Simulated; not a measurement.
# Infrared and Raman lines of GaN

GaN, hexagonal, space group P6₃mc (No. 186); a = 3.150 Å and c = 5.136 Å. Zone-centre modes computed with LDA by linear response (a plane-wave cutoff of 1143 eV and 12 × 12 × 6 k-points). Each line is drawn with a width of 6 cm⁻¹, chosen for the plot; the lines are those of transverse modes, and the longitudinal ones of polar modes lie higher.

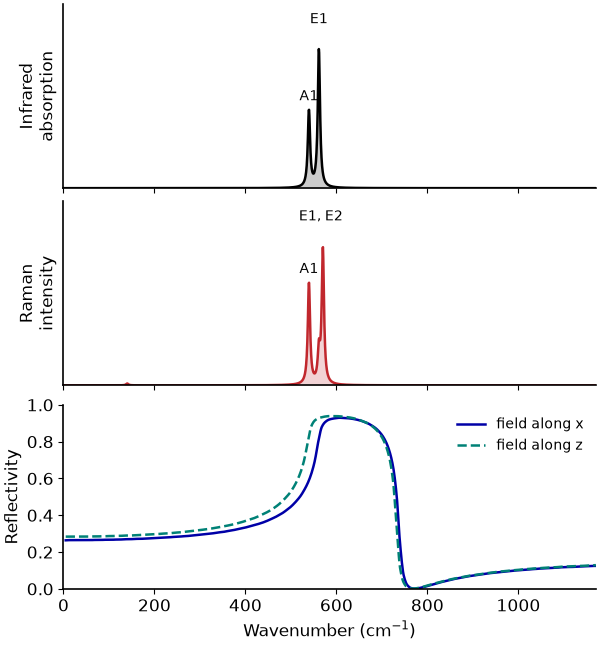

Of the 12 modes at the zone centre three are acoustic. The other 9 lie at six frequencies. The strongest infrared line is the E1 one at 561.5 cm⁻¹. In the Raman spectrum the E2 mode at 570.2 cm⁻¹ is the strongest. The crystal lacks a centre of inversion, which lets modes appear in both spectra: 540 and 562 cm⁻¹. The modes at 336 and 700 cm⁻¹ have next to no strength in either spectrum. With the field along x more than 80 % of the light is reflected from about 560 to 710 cm⁻¹: the reststrahlen band. The reflectivity treats each mode as an oscillator whose damping is assumed to be 2 % of its frequency.

The run (DFPT phonons and Raman tensors, LDA, GaN, 4 atoms, k-mesh 12×12×6, cutoff 1142.9 eV) took 2.4 min on 16 threads of Arm Neoverse V2, shared host.
